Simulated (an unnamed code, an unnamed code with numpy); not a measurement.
# Electron–phonon renormalisation of the gap of Rb2Te, part 3 of 4

Aim: by how much do lattice vibrations shift the gap of Rb2Te at 0 K and on heating? The cell was relaxed beforehand at this level; its volume lies 10.1 % under that of the starting entry.

unnamed code; DFT LDA, scalar-relativistic, plane waves, PAW.

So far, gap on the ground-state mesh (eV): step 2 (tighter thresholds) 1.81; step 3 (effective masses) 1.81. Also highest frequency on the path or at a solved wavevector (cm⁻¹): step 5 (phonons, q mesh 2×2×2) 113.

### 6. Reference at rest, 24 atoms

The undisplaced cell with the same mesh and settings, so that errors cancel in the differences.

System of this step: Rb2Te. It takes space group Fm-3m (No. 225, cubic). The conventional cell has a = 8.264 Å, b = 8.264 Å, c = 8.264 Å, α = 90.00°, β = 90.00°, γ = 90.00°. Nearest to Rb lie 4 Te at 3.58 Å. Nearest to Te lie 8 Rb at 3.58 Å. Farther neighbours and most contacts between anions are not listed.

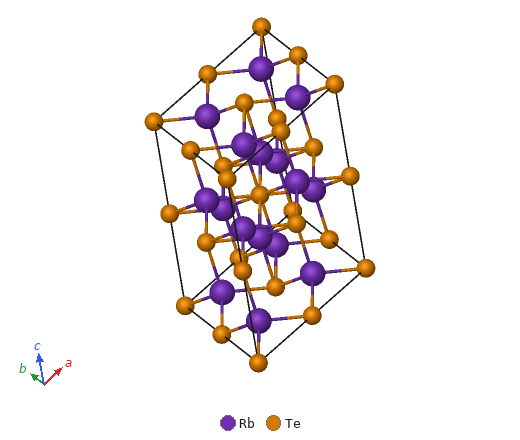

The cell of this step (rubidium purple, tellurium orange). Some periodic images of atoms are drawn too.

Contents of input.yaml:

```yaml
crystal:
  lattice:
    - [0.0, 8.2642192134, 8.2642192134]
    - [8.2642192134, 0.0, 8.2642192134]
    - [8.2642192134, 8.2642192134, 0.0]
  atoms:
    - { symbol: Rb, position: [0.125, 0.125, 0.125] }
    - { symbol: Rb, position: [0.625, 0.125, 0.125] }
    - { symbol: Rb, position: [0.125, 0.625, 0.125] }
    - { symbol: Rb, position: [0.625, 0.625, 0.125] }
    - { symbol: Rb, position: [0.125, 0.125, 0.625] }
    - { symbol: Rb, position: [0.625, 0.125, 0.625] }
    - { symbol: Rb, position: [0.125, 0.625, 0.625] }
    - { symbol: Rb, position: [0.625, 0.625, 0.625] }
    - { symbol: Rb, position: [0.375, 0.375, 0.375] }
    - { symbol: Rb, position: [0.875, 0.375, 0.375] }
    - { symbol: Rb, position: [0.375, 0.875, 0.375] }
    - { symbol: Rb, position: [0.875, 0.875, 0.375] }
    - { symbol: Rb, position: [0.375, 0.375, 0.875] }
    - { symbol: Rb, position: [0.875, 0.375, 0.875] }
    - { symbol: Rb, position: [0.375, 0.875, 0.875] }
    - { symbol: Rb, position: [0.875, 0.875, 0.875] }
    - { symbol: Te, position: [0.0, 0.0, 0.0] }
    - { symbol: Te, position: [0.5, 0.0, 0.0] }
    - { symbol: Te, position: [0.0, 0.5, 0.0] }
    - { symbol: Te, position: [0.5, 0.5, 0.0] }
    - { symbol: Te, position: [0.0, 0.0, 0.5] }
    - { symbol: Te, position: [0.5, 0.0, 0.5] }
    - { symbol: Te, position: [0.0, 0.5, 0.5] }
    - { symbol: Te, position: [0.5, 0.5, 0.5] }
kpoints:
  mp_grid: { grid: [2, 2, 2] }
hamiltonian:
  xc: lda
scf:
  occupations: { method: gaussian, width: 0.01 }
  n_extra_bands: 8
output:
  stress: true
  eigenvalues: true
  eigenstates: { kpoints: [[0.0, 0.0, 0.0], [0.0, 0.0, 0.0]] }
```

Started as:

```bash
> dft run input.yaml --threads 16 --pin off --max-ram 61440MiB --backend cuda --events-out ev --progress --plain --runs-dir out --max-vram 78GiB
```

Numbers of over 12 decimals in the logs are rounded to 6 here.

The program printed:

```text
[...]
GPU FFT provider: cuFFT
GPU libraries: cuBLAS 13.8.1, cuFFT 12.4.0, cuSOLVER 12.3.2
[...]
Crystal: 24 atoms, lattice volume = 1128.848 Å³
Basis set: ecut = 420 eV, 22123 PW (Γ)
Bands: 144, of which v1, the nominal top of the filled ones, is band 136 counted from 1 (135 counted from 0)
Symmetry: 384 space group operations
[...]
k-points: 3 of 8
[...]
GPU buffer pool allocated for 512000 grid points (all kernels)
[...]
SCF iter   1: F=—  HF=-105374.157370 eV  |F-HF|=—  |Δ(HF+E_count)|=         —  Δρ=3.88e-3  dr2=9.06e-2  ethr=1.77e-3  ⟨swp⟩=7.3  Hψ=1693  notcnv=0
[...]
SCF iter   7: F=-105374.132192 eV  HF=-105374.132192 eV  |F-HF|=5.92e-8  |Δ(HF+E_count)|=   1.30e-7  Δρ=1.44e-6  dr2=3.02e-8  ethr=3.68e-11  ⟨swp⟩=11.7  Hψ=2623  notcnv=0
SCF 1 converged in 7 iterations: F = -105374.132192 eV  dr2 = 3.02e-8
[...]
SCF converged after 7 iterations
Free energy (F): -105374.132192 eV
[...]
Internal energy: -105374.132192 eV  (E = F + TS)
E sigma→0 (E₀):  -105374.132192 eV
Fermi energy:    4.133985 eV
[...]
--- Stress (GPa, compression-positive) ---
        0.000037      -0.000000      -0.000000
        0.000000       0.000037       0.000000
        0.000000      -0.000000       0.000037
  P = ⅓ Tr σ = 0.0000 GPa (0.000 kbar)
--- Band table (eV) ---
  k-point 0: bands = [... 132 lower, 3.2307, 3.2307, 3.2307, 3.2307, 5.0372, 6.0354, 6.0354, 6.0354, ... 4 higher]
  k-point 1: bands = [... 132 lower, 3.1641, 3.1641, 3.1641, 3.1641, 6.0887, 6.0887, 6.4213, 6.4213, ... 4 higher]
  k-point 2: bands = [... 132 lower, 3.0906, 3.0906, 3.2210, 3.2210, 6.1949, 6.1949, 6.3706, 6.3706, ... 4 higher]
```

Run time: 1.2 s. Hardware: 1 × NVIDIA GB200 with 16 threads of Arm Neoverse V2, shared host; peak memory 1.3 GiB; 2.5 s of CPU time.

This step gave:

```
free energy     : -105374.1322 eV
pressure        : 3.75e-5 GPa
energy per atom : -4390.5888 eV
```

From the run's Fermi level; bands 1 to 136 are filled. Levels at the listed points:

```
k1  k2  k3  band 134 (eV)  band 135 (eV)  band 136 (eV)  band 137 (eV)  band 138 (eV)  band 139 (eV)
 0   0   0        -0.9033        -0.9033        -0.9033         0.9032          1.901          1.901
 0   0   0        -0.9033        -0.9033        -0.9033         0.9032          1.901          1.901
```

The run ends at a pressure of 0.00 GPa.

### 7. Thermal line, sign 1

All modes are displaced at once by their r.m.s. amplitudes at 0 K with random signs.

Contents of input.yaml:

```yaml
crystal:
  lattice:
    - [0.0, 8.2642192134, 8.2642192134]
    - [8.2642192134, 0.0, 8.2642192134]
    - [8.2642192134, 8.2642192134, 0.0]
  atoms:
    - { symbol: Rb, position: [0.1173712591, 0.1312635546, 0.1237891522] }
    - { symbol: Rb, position: [0.6273575439, 0.1169103953, 0.1258292041] }
    - { symbol: Rb, position: [0.1234117608, 0.6278090794, 0.1231023699] }
    - { symbol: Rb, position: [0.6195409666, 0.6331033871, 0.1229471188] }
    - { symbol: Rb, position: [0.1221214776, 0.1227631523, 0.6330734792] }
    - { symbol: Rb, position: [0.6329691374, 0.1259269547, 0.6271120447] }
    - { symbol: Rb, position: [0.123136543, 0.6218681495, 0.6267226152] }
    - { symbol: Rb, position: [0.6365725222, 0.6206777619, 0.6236058068] }
    - { symbol: Rb, position: [0.374592153, 0.3742015548, 0.3753534102] }
    - { symbol: Rb, position: [0.8816988835, 0.3675420729, 0.3761096803] }
    - { symbol: Rb, position: [0.3695835256, 0.881224493, 0.3710297375] }
    - { symbol: Rb, position: [0.8723948102, 0.8727938798, 0.3705690777] }
    - { symbol: Rb, position: [0.3765008846, 0.374620432, 0.8736641392] }
    - { symbol: Rb, position: [0.8652606719, 0.3792512042, 0.8807372972] }
    - { symbol: Rb, position: [0.3746010468, 0.8730465414, 0.880836218] }
    - { symbol: Rb, position: [0.8709444742, 0.8652129956, 0.8706926772] }
    - { symbol: Te, position: [0.0027356315, -0.0022562167, 0.0007301132] }
    - { symbol: Te, position: [0.4973927699, 0.016364147, -0.0098052668] }
    - { symbol: Te, position: [-0.008489567, 0.505064987, 0.0044452934] }
    - { symbol: Te, position: [0.5023007857, 0.4945872904, -0.0027462576] }
    - { symbol: Te, position: [0.0016491572, -0.0029383591, 0.50208015] }
    - { symbol: Te, position: [0.5033767857, -0.0014033914, 0.4970533161] }
    - { symbol: Te, position: [0.0092081469, 0.4951838763, 0.4971005261] }
    - { symbol: Te, position: [0.4998253928, 0.5032909737, 0.5076765081] }
kpoints:
  mp_grid: { grid: [2, 2, 2] }
hamiltonian:
  xc: lda
scf:
  occupations: { method: gaussian, width: 0.01 }
  n_extra_bands: 8
output:
  stress: true
  eigenvalues: true
  eigenstates: { kpoints: [[0.0, 0.0, 0.0], [0.0, 0.0, 0.0]] }
```

The program printed:

```text
[...]
GPU FFT provider: cuFFT
GPU libraries: cuBLAS 13.8.1, cuFFT 12.4.0, cuSOLVER 12.3.2
[...]
Crystal: 24 atoms, lattice volume = 1128.848 Å³
Basis set: ecut = 420 eV, 22123 PW (Γ)
Bands: 144, of which v1, the nominal top of the filled ones, is band 136 counted from 1 (135 counted from 0)
Symmetry: 1 space group operations
[...]
k-points: 8
[...]
GPU buffer pool allocated for 512000 grid points (all kernels)
[...]
SCF iter   1: F=—  HF=-105374.006607 eV  |F-HF|=—  |Δ(HF+E_count)|=         —  Δρ=3.88e-3  dr2=8.94e-2  ethr=1.77e-3  ⟨swp⟩=8.6  Hψ=4921  notcnv=0
[...]
SCF iter   8: F=-105373.981907 eV  HF=-105373.981907 eV  |F-HF|=1.06e-8  |Δ(HF+E_count)|=   1.34e-7  Δρ=8.29e-7  dr2=1.12e-8  ethr=3.68e-11  ⟨swp⟩=9.9  Hψ=6117  notcnv=0
SCF 1 converged in 8 iterations: F = -105373.981907 eV  dr2 = 1.12e-8
[...]
SCF converged after 8 iterations
Free energy (F): -105373.981907 eV
[...]
Internal energy: -105373.981907 eV  (E = F + TS)
E sigma→0 (E₀):  -105373.981907 eV
Fermi energy:    4.144181 eV
[...]
--- Stress (GPa, compression-positive) ---
        0.042500      -0.062600      -0.049741
       -0.062600       0.049932      -0.044815
       -0.049741      -0.044815       0.050824
  P = ⅓ Tr σ = 0.0478 GPa (0.478 kbar)
--- Band table (eV; the first three rows and the last of 8) ---
  k-point 0: bands = [... 132 lower, 3.2394, 3.2412, 3.2478, 3.2570, 5.0313, 6.0112, 6.0347, 6.0586, ... 4 higher]
  k-point 1: bands = [... 132 lower, 3.1533, 3.1843, 3.1973, 3.2146, 6.0583, 6.0848, 6.3679, 6.3727, ... 4 higher]
  k-point 2: bands = [... 132 lower, 3.1722, 3.1794, 3.1867, 3.1924, 6.0557, 6.0910, 6.3422, 6.3955, ... 4 higher]
  k-point 7: bands = [... 132 lower, 3.1735, 3.1819, 3.1910, 3.2028, 6.0633, 6.1016, 6.3317, 6.3969, ... 4 higher]
```

It took 1.9 s on 1 × NVIDIA GB200 with 16 threads; peak memory 1.4 GiB; 4.5 s of CPU time.

Numbers from this step:

- free energy: -105373.9819 eV
- pressure: 0.04775 GPa
- energy per atom: -4390.5826 eV

From the run's Fermi level; bands 1 to 136 are filled. Levels at the listed points:

```
k1  k2  k3  band 134 (eV)  band 135 (eV)  band 136 (eV)  band 137 (eV)  band 138 (eV)  band 139 (eV)
 0   0   0         -0.903        -0.8963        -0.8871         0.8871          1.867          1.891
 0   0   0         -0.903        -0.8963        -0.8871         0.8871          1.867          1.891
```

The run ends at a pressure of 0.05 GPa.

### 8. Thermal line, sign -1

The mirror configuration, which cancels the odd orders.

Contents of input.yaml:

```yaml
crystal:
  lattice:
    - [0.0, 8.2642192134, 8.2642192134]
    - [8.2642192134, 0.0, 8.2642192134]
    - [8.2642192134, 8.2642192134, 0.0]
  atoms:
    - { symbol: Rb, position: [0.1326287409, 0.1187364454, 0.1262108478] }
    - { symbol: Rb, position: [0.6226424561, 0.1330896047, 0.1241707959] }
    - { symbol: Rb, position: [0.1265882392, 0.6221909206, 0.1268976301] }
    - { symbol: Rb, position: [0.6304590334, 0.6168966129, 0.1270528812] }
    - { symbol: Rb, position: [0.1278785224, 0.1272368477, 0.6169265208] }
    - { symbol: Rb, position: [0.6170308626, 0.1240730453, 0.6228879553] }
    - { symbol: Rb, position: [0.126863457, 0.6281318505, 0.6232773848] }
    - { symbol: Rb, position: [0.6134274778, 0.6293222381, 0.6263941932] }
    - { symbol: Rb, position: [0.375407847, 0.3757984452, 0.3746465898] }
    - { symbol: Rb, position: [0.8683011165, 0.3824579271, 0.3738903197] }
    - { symbol: Rb, position: [0.3804164744, 0.868775507, 0.3789702625] }
    - { symbol: Rb, position: [0.8776051898, 0.8772061202, 0.3794309223] }
    - { symbol: Rb, position: [0.3734991154, 0.375379568, 0.8763358608] }
    - { symbol: Rb, position: [0.8847393281, 0.3707487958, 0.8692627028] }
    - { symbol: Rb, position: [0.3753989532, 0.8769534586, 0.869163782] }
    - { symbol: Rb, position: [0.8790555258, 0.8847870044, 0.8793073228] }
    - { symbol: Te, position: [-0.0027356315, 0.0022562167, -0.0007301132] }
    - { symbol: Te, position: [0.5026072301, -0.016364147, 0.0098052668] }
    - { symbol: Te, position: [0.008489567, 0.494935013, -0.0044452934] }
    - { symbol: Te, position: [0.4976992143, 0.5054127096, 0.0027462576] }
    - { symbol: Te, position: [-0.0016491572, 0.0029383591, 0.49791985] }
    - { symbol: Te, position: [0.4966232143, 0.0014033914, 0.5029466839] }
    - { symbol: Te, position: [-0.0092081469, 0.5048161237, 0.5028994739] }
    - { symbol: Te, position: [0.5001746072, 0.4967090263, 0.4923234919] }
kpoints:
  mp_grid: { grid: [2, 2, 2] }
hamiltonian:
  xc: lda
scf:
  occupations: { method: gaussian, width: 0.01 }
  n_extra_bands: 8
output:
  stress: true
  eigenvalues: true
  eigenstates: { kpoints: [[0.0, 0.0, 0.0], [0.0, 0.0, 0.0]] }
```

The program printed:

```text
[...]
GPU FFT provider: cuFFT
GPU libraries: cuBLAS 13.8.1, cuFFT 12.4.0, cuSOLVER 12.3.2
[...]
Crystal: 24 atoms, lattice volume = 1128.848 Å³
Basis set: ecut = 420 eV, 22123 PW (Γ)
Bands: 144, of which v1, the nominal top of the filled ones, is band 136 counted from 1 (135 counted from 0)
Symmetry: 1 space group operations
[...]
k-points: 8
[...]
k-point 0: bands = [... 132 lower, 3.2380, 3.2397, 3.2492, 3.2517, 5.0314, 6.0114, 6.0382, 6.0549, ... 4 higher]
  k-point 1: bands = [... 132 lower, 3.1591, 3.1909, 3.1922, 3.2074, 6.0608, 6.0891, 6.3583, 6.3871, ... 4 higher]
  k-point 2: bands = [... 132 lower, 3.1716, 3.1748, 3.1811, 3.1985, 6.0731, 6.0787, 6.3787, 6.3878, ... 4 higher]
  k-point 7: bands = [... 132 lower, 3.1585, 3.1762, 3.1953, 3.1987, 6.0554, 6.0885, 6.3603, 6.3835, ... 4 higher]
[key lines of the parts left out:]
SCF converged after 8 iterations
Free energy (F): -105373.979168 eV
Fermi energy:    4.141525 eV
P = ⅓ Tr σ = 0.0496 GPa (0.496 kbar)
```

Run time: 1.6 s. Hardware: 1 × NVIDIA GB200 with 16 threads; peak memory 1.4 GiB; 4.7 s of CPU time.

This step gave:

| Property | Result |
| --- | --- |
| free energy | -105373.9792 eV |
| pressure | 0.04959 GPa |
| energy per atom | -4390.5825 eV |

The run ends at a pressure of 0.05 GPa.

### 9. The gap's renormalisation, supercell 2×2×2, supercell k mesh 2×2×2

Each thermal configuration displaces all atoms of the supercell along all modes at once, with r.m.s. amplitudes and random signs, and is paired with its mirror image. A pair's edges are averaged and taken against the cell at rest. The pairs give the spread. Only the first pair of displaced runs is shown.

This step: DFT LDA, scalar-relativistic, plane waves, PAW (unnamed code with numpy post-processing).

Numbers from this step:

```yaml
gap_at_rest: 1.806 eV
modes_left_out: 0
atoms: 24
zero_point_renormalisation: -14.9 meV
froehlich_term_left_out: -98.6 meV at 0 K: isotropic Froehlich term of the waves longer than the supercell, not in the shifts above
```

Fixed cell; edges from the mean electrostatic potential; means over the degenerate sets; no Froehlich term for waves longer than the supercell; rows above 0 K are left out, by a rule for cells under 30 atoms. Renormalisation, by row:

```
T (K)  pairs of lines  gap shift (meV)  standard error (meV)  valence edge (meV)  conduction edge (meV)  potential energy (meV/atom)  harmonic value (meV/atom)  pressure change (GPa)
    0               6            -14.9                   0.2                 9.5                   -5.4                         6.32                       6.28                   0.05
```

### 10. Phonons, q mesh 3×3×3

This step: DFT LDA, scalar-relativistic, plane waves, PAW (unnamed code).

System of this step: Rb2Te. Symmetry: Fm-3m, No. 225, cubic system. Conventional cell: a = 8.264 Å, b = 8.264 Å, c = 8.264 Å, α = 90.00°, β = 90.00°, γ = 90.00°. Rb has 4 Te at 3.58 Å nearest. Te has 8 Rb at 3.58 Å nearest. Farther neighbours and most contacts between anions are not listed.

Contents of input.yaml:

```yaml
crystal:
  lattice:
    - [0.0, 4.1321096067, 4.1321096067]
    - [4.1321096067, 0.0, 4.1321096067]
    - [4.1321096067, 4.1321096067, 0.0]
  atoms:
    - { symbol: Rb, position: [0.25, 0.25, 0.25] }
    - { symbol: Rb, position: [0.75, 0.75, 0.75] }
    - { symbol: Te, position: [0.0, 0.0, 0.0] }
kpoints:
  mp_grid: { grid: [6, 6, 6] }
hamiltonian:
  xc: lda
scf:
  occupations: { method: fixed }
output:
  eigenvalues: true
phonons:
  method: dfpt
  qmesh: [3, 3, 3]
  temperatures: { t_max: 1000, t_step: 50 }
  qpath:
    path:
      - [[0.0, 0.0, 0.0], [0.5, 0.0, 0.5], [0.5, 0.25, 0.75], [0.375, 0.375, 0.75], [0.0, 0.0, 0.0], [0.5, 0.5, 0.5], [0.625, 0.25, 0.625], [0.5, 0.25, 0.75], [0.5, 0.5, 0.5], [0.375, 0.375, 0.75]]
      - [[0.625, 0.25, 0.625], [0.5, 0.0, 0.5]]
    npoints: 10
```

The program printed:

```text
[...]
Crystal: 3 atoms, lattice volume = 141.106 Å³
Basis set: ecut = 420 eV, 2733 PW (Γ), exchange–correlation on 80×80×80 points (8 copies of the dense FFT grid, shifted against one another)
Bands: 21, of which v1, the nominal top of the filled ones, is band 17 counted from 1 (16 counted from 0)
Symmetry: 48 space group operations
k-points: 16 of 216
[...]
ω (cm⁻¹)  modes    IR ((D/Å)²/amu)
[...]
optical modes at Γ + LO–TO along q̂ = [0.0000, 1.0000, 0.0000]:
      ω (cm⁻¹)  modes    IR ((D/Å)²/amu)
[...]
113.69      1             1.1227
  optical modes at Γ + LO–TO along q̂ = [0.0000, 0.0000, 1.0000]:
      ω (cm⁻¹)  modes    IR ((D/Å)²/amu)
         75.92      3             0.0000
         90.81      2             2.2454
        113.69      1             1.1227
--- Phonons (arbitrary-q DFPT): 4 irreducible q on the 3×3×3 mesh ---
[...]
interpolated dispersion: 103 rows × 9 modes
[...]
[key lines of the parts left out:]
SCF converged after 9 iterations
```

Run time: 6.9 s. Hardware: 1 × NVIDIA GB200 with 16 threads; peak memory 1.6 GiB.

This step gave:

| Quantity | Value |
| --- | --- |
| free energy | -13171.7671 eV |
| energy per atom | -4390.5890 eV |
| highest frequency on the path or at a solved wavevector | 113.2 cm⁻¹ |
| logarithmic mean frequency | 64.2 cm⁻¹ |

[end of part 3 of 4]

[Launcher and loader lines and one remark on files are left out of these logs.]

[Logs are printed without paths, hosts, clocks, repeated set-up lines and the standing remarks that a program may print on its own settings, such as how far it seeks lower states.]

[Hosts, paths, dates, database ids (printed as entryN), source tags and the programs' standing remarks are cut or masked in the printed files.]
